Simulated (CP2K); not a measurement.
# BLYP-D3(BJ)/DZVP-MOLOPT-SR-GTH (core potential) run of C3H8 (SMILES CCC)

What is the energy change on altering one bond length of C3H8 at BLYP-D3(BJ)/DZVP-MOLOPT-SR-GTH (core potential)? 

Program for the calculation: CP2K 2026.2.

**Measured values to compare with.**

NIST CCCBDB quotes, for the gas: dipole moment 0.08 D.

The runs below are set against these values where they give the same quantity.

## Step 1: The molecule

The species is C3H8 (11 atoms), meant as a singlet with charge 0. As SMILES, `CCC`. The shape is that of a PBE0-D4/def2-TZVP optimisation.

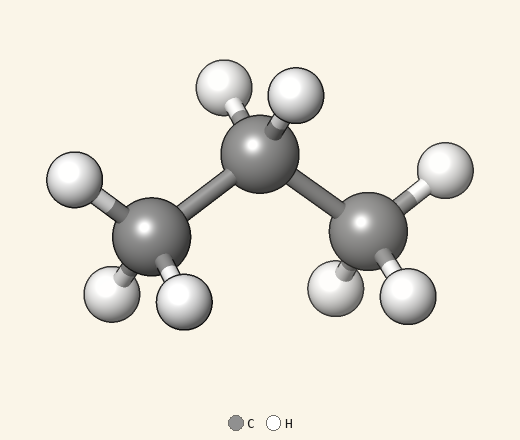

The structure, seen from a chosen angle (carbon grey, hydrogen white).

## Step 2: The energy at BLYP-D3(BJ)/DZVP-MOLOPT-SR-GTH (core potential)

calc.inp

```
&FORCE_EVAL
  METHOD Quickstep
  &DFT
    BASIS_SET_FILE_NAME BASIS_MOLOPT
    POTENTIAL_FILE_NAME GTH_POTENTIALS
    &QS
      METHOD GPW
      EPS_DEFAULT 1.0E-10
    &END QS
    &MGRID
      CUTOFF 400
      REL_CUTOFF 50
      NGRIDS 4
    &END MGRID
    &POISSON
      PERIODIC NONE
      POISSON_SOLVER MULTIPOLE
    &END POISSON
    &SCF
      SCF_GUESS ATOMIC
      EPS_SCF 1.0E-06
      MAX_SCF 100
      ADDED_MOS 10
      &DIAGONALIZATION
        ALGORITHM STANDARD
      &END DIAGONALIZATION
      &MIXING
        METHOD PULAY_MIXING
        ALPHA 0.2
        NBUFFER 4
      &END MIXING
    &END SCF
    &XC
      &XC_FUNCTIONAL BLYP
      &END XC_FUNCTIONAL
      &VDW_POTENTIAL
        POTENTIAL_TYPE PAIR_POTENTIAL
        &PAIR_POTENTIAL
          TYPE DFTD3(BJ)
          PARAMETER_FILE_NAME dftd3.dat
          REFERENCE_FUNCTIONAL BLYP
          R_CUTOFF 15
        &END PAIR_POTENTIAL
      &END VDW_POTENTIAL
    &END XC
    &PRINT
      &MOMENTS
        PERIODIC F
        REFERENCE COM
        MAX_MOMENT 1
      &END MOMENTS
      &MO ON
        ENERGIES T
        OCCUPATION_NUMBERS T
        NDIGITS 6
        &EACH
          QS_SCF 0
        &END EACH
        ADD_LAST NUMERIC
      &END MO
      &HIRSHFELD OFF
      &END HIRSHFELD
    &END PRINT
  &END DFT
  &SUBSYS
    &CELL
      ABC 10.3 10.2 9.6
      PERIODIC NONE
    &END CELL
    &COORD
      C     -0.832500     0.724300    -0.658500
      C     -0.124000     0.185100     0.572600
      C      0.924300    -0.861400     0.234500
      H     -1.340400    -0.077400    -1.202300
      H     -0.122300     1.189000    -1.348600
      H     -1.581700     1.475200    -0.396800
      H      0.347000     1.012100     1.114700
      H     -0.861000    -0.244700     1.259400
      H      1.423000    -1.237800     1.130800
      H      1.692700    -0.448800    -0.425700
      H      0.475000    -1.715700    -0.280200
    &END COORD
    &TOPOLOGY
      &CENTER_COORDINATES
      &END CENTER_COORDINATES
    &END TOPOLOGY
    &KIND C
      BASIS_SET DZVP-MOLOPT-SR-GTH-q4
      POTENTIAL GTH-BLYP-q4
    &END KIND
    &KIND H
      BASIS_SET DZVP-MOLOPT-SR-GTH-q1
      POTENTIAL GTH-BLYP-q1
    &END KIND
  &END SUBSYS
&END FORCE_EVAL

&GLOBAL
  PROJECT_NAME calc
  RUN_TYPE ENERGY
  PRINT_LEVEL MEDIUM
&END GLOBAL
```

On the command line:

```
$ OMP_NUM_THREADS=1 cp2k.psmp calc.inp > calc.out
```

Standard output:

```text
CP2K| version string:                                       CP2K version 2026.2
[...]
 GLOBAL| Method name                                                        CP2K
[...]
 GLOBAL| Run type                                                         ENERGY
[...]
 DFT| Spin restricted Kohn-Sham (RKS) calculation                            RKS
 DFT| Multiplicity                                                             1
[...]
 DFT| Charge                                                                   0
[...]
 FUNCTIONAL| BECKE88:
 FUNCTIONAL| LYP:
[...]
 QS| Method:                                                                 GPW
[...]
 QS| Density cutoff [a.u.]:                                                200.0
[...]
 QS| Relative density cutoff [a.u.]:                                        25.0
[...]
                             - Atoms:                                         11
[...]
                             - Spherical basis functions:                     79
[...]
 Number of electrons:                                                         20
[...]
     1 NoMix/Diag. 0.20E+00    1.0     0.90185887       -20.5253005192 -2.05E+01
[...]
    16 Pulay/Diag. 0.20E+00    1.0     0.00000051       -21.7693212905  6.97E-06
  *** SCF run converged in    16 steps ***
[...]
  Overlap energy of the core charge distribution:               0.00000222008445
  Self energy of the core charge distribution:                -51.33675884416718
  Core Hamiltonian energy:                                     16.78967054236557
  Hartree energy:                                              20.87455140624794
  Exchange-correlation energy:                                 -8.08446714791106
  Dispersion energy:                                           -0.01231946712144
  Total energy:                                               -21.76932129050174
[...]
                     Mulliken Population Analysis
 #  Atom  Element  Kind  Atomic population                           Net charge
       1     C        1          4.232715                             -0.232715
       2     C        1          4.093834                             -0.093834
       3     C        1          4.232745                             -0.232745
       4     H        2          0.931376                              0.068624
       5     H        2          0.931369                              0.068631
       6     H        2          0.929897                              0.070103
       7     H        2          0.927714                              0.072286
       8     H        2          0.927731                              0.072269
       9     H        2          0.929885                              0.070115
      10     H        2          0.931366                              0.068634
      11     H        2          0.931369                              0.068631
 # Total charge                             20.000000                 -0.000000
[...]
  Dipole moment [Debye]
    X= -0.1580432E-01 Y=  0.2348975E-01 Z=  0.7255304E-01  Total=      0.0778812
 ENERGY| Total FORCE_EVAL ( QS ) energy [hartree]            -21.769321290501740
[...]
```

Run time: 19 s. Hardware: 1 thread of Arm Neoverse V1, shared host; peak memory 1.1 GiB.

## Step 3: The distorted shape at the same level

job.inp

```
&FORCE_EVAL
   METHOD QUICKSTEP
   &DFT
      BASIS_SET_FILE_NAME BASIS_MOLOPT
      POTENTIAL_FILE_NAME GTH_POTENTIALS
      &QS
         METHOD GPW
         EPS_DEFAULT 1.0E-10
      &END QS
      # plane-wave cutoff in Ry
      &MGRID
         CUTOFF 400
         REL_CUTOFF 50
         NGRIDS 4
      &END MGRID
      &POISSON
         PERIODIC NONE
         POISSON_SOLVER MULTIPOLE
      &END POISSON
      &SCF
         SCF_GUESS ATOMIC
         EPS_SCF 1.0E-06
         MAX_SCF 30
         &OT
            MINIMIZER DIIS
            PRECONDITIONER FULL_SINGLE_INVERSE
         &END OT
         &OUTER_SCF
            EPS_SCF 1.0E-06
            MAX_SCF 8
         &END OUTER_SCF
      &END SCF
      # exchange and correlation
      &XC
         &XC_FUNCTIONAL BLYP
         &END XC_FUNCTIONAL
         &VDW_POTENTIAL
            POTENTIAL_TYPE PAIR_POTENTIAL
            &PAIR_POTENTIAL
               TYPE DFTD3(BJ)
               PARAMETER_FILE_NAME dftd3.dat
               REFERENCE_FUNCTIONAL BLYP
               R_CUTOFF 15
            &END PAIR_POTENTIAL
         &END VDW_POTENTIAL
      &END XC
      # extra output
      &PRINT
         &MOMENTS
            PERIODIC F
            REFERENCE COM
            MAX_MOMENT 1
         &END MOMENTS
         &MO_CUBES
            NLUMO 5
            NHOMO -1
            WRITE_CUBE F
         &END MO_CUBES
         &HIRSHFELD OFF
         &END HIRSHFELD
      &END PRINT
   &END DFT
   # atoms, cell and kinds
   &SUBSYS
      &CELL
         ABC 10.9 10.8 9.6
         PERIODIC NONE
      &END CELL
      &COORD
         UNIT bohr
         C     -0.4405292     0.2334908    -1.6400328
         C      0.8983418    -0.7854495     0.6864090
         C      2.8793417    -2.7630479     0.0474926
         H     -1.4003211    -1.2815027    -2.6676659
         H      0.9015543     1.1116465    -2.9441328
         H     -2.9889798     2.7877240    -0.7498433
         H      1.7884028     0.7773540     1.7108295
         H     -0.4943864    -1.5976538     1.9842729
         H      3.8217481    -3.4743408     1.7412541
         H      4.3314072    -1.9833469    -1.2001046
         H      2.0302877    -4.3774410    -0.9251494
      &END COORD
      &TOPOLOGY
         &CENTER_COORDINATES
         &END CENTER_COORDINATES
      &END TOPOLOGY
      &KIND C
         BASIS_SET DZVP-MOLOPT-SR-GTH-q4
         POTENTIAL GTH-BLYP-q4
      &END KIND
      &KIND H
         BASIS_SET DZVP-MOLOPT-SR-GTH-q1
         POTENTIAL GTH-BLYP-q1
      &END KIND
   &END SUBSYS
&END FORCE_EVAL
&GLOBAL
   PROJECT_NAME job
   RUN_TYPE ENERGY
   PRINT_LEVEL MEDIUM
&END GLOBAL
```

On the command line:

```
$ OMP_NUM_THREADS=1 cp2k.psmp job.inp > job.out
```

Standard output (excerpt; [...] marks lines left out):

```text
CP2K| version string:                                       CP2K version 2026.2
[...]
 GLOBAL| Method name                                                        CP2K
[...]
 GLOBAL| Run type                                                         ENERGY
[...]
 DFT| Spin restricted Kohn-Sham (RKS) calculation                            RKS
 DFT| Multiplicity                                                             1
[...]
 DFT| Charge                                                                   0
[...]
 FUNCTIONAL| BECKE88:
 FUNCTIONAL| LYP:
[...]
 QS| Method:                                                                 GPW
[...]
 QS| Density cutoff [a.u.]:                                                200.0
[...]
 QS| Relative density cutoff [a.u.]:                                        25.0
[...]
                             - Atoms:                                         11
[...]
                             - Spherical basis functions:                     79
[...]
 Number of electrons:                                                         20
[...]
     1 OT DIIS     0.80E-01    1.3     0.15284857       -19.8105124965 -1.98E+01
[...]
    23 OT DIIS     0.80E-01    1.4     0.00000083       -21.6375246778 -1.42E-10
  *** SCF run converged in    23 steps ***
[...]
  Overlap energy of the core charge distribution:               0.00000193509354
  Self energy of the core charge distribution:                -51.33675884416718
  Core Hamiltonian energy:                                     16.53567687607491
  Hartree energy:                                              21.13141179848276
  Exchange-correlation energy:                                 -7.95469038197090
  Dispersion energy:                                           -0.01316606128967
  Total energy:                                               -21.63752467777655
[...]
                     Mulliken Population Analysis
 #  Atom  Element  Kind  Atomic population                           Net charge
       1     C        1          4.237572                             -0.237572
       2     C        1          4.118129                             -0.118129
       3     C        1          4.224323                             -0.224323
[...]
  Dipole moment [Debye]
    X=  0.1358316E+00 Y= -0.1086874E+00 Z=  0.1887506E+00  Total=      0.2566904
[...]
 HOMO - LUMO gap [eV] :    4.695279
 ENERGY| Total FORCE_EVAL ( QS ) energy [hartree]            -21.637524677776547
[...]
```

Run time: 34 s. Hardware: 1 thread of Arm Neoverse V1, shared host; peak memory 0.91 GiB.

## Step 4: Outcome

At BLYP-D3(BJ)/DZVP-MOLOPT-SR-GTH (core potential):

| quantity | value |
| --- | --- |
| first shape: total energy | -21.76932 Eh |
| first shape: dipole moment | 0.08 D |
| first shape: HOMO energy | -7.54 eV |
| first shape: LUMO energy | 3.82 eV |
| first shape: HOMO–LUMO gap | 11.35 eV |
| first shape: dispersion energy | -32.34 kJ/mol |
| distorted shape: total energy | -21.63752 Eh |
| distorted shape: dipole moment | 0.26 D |
| distorted shape: HOMO energy | -5.81 eV |
| distorted shape: LUMO energy | -1.12 eV |
| distorted shape: HOMO–LUMO gap | 4.70 eV |
| distorted shape: dispersion energy | -34.57 kJ/mol |
| energy change with the C1–H6 bond stretched from 1.093 to 1.967 Å | 3.586 eV |

What this shows: With the C1–H6 bond stretched from 1.093 to 1.967 Å the energy rises by 3.59 eV (346 kJ/mol). The first shape isn't relaxed at this level, so the change isn't measured from a minimum. A restricted reference can't describe the breaking bond well at this length. The measured dipole moment is 0.08 D (NIST CCCBDB); the computed value is within 0.01 D.
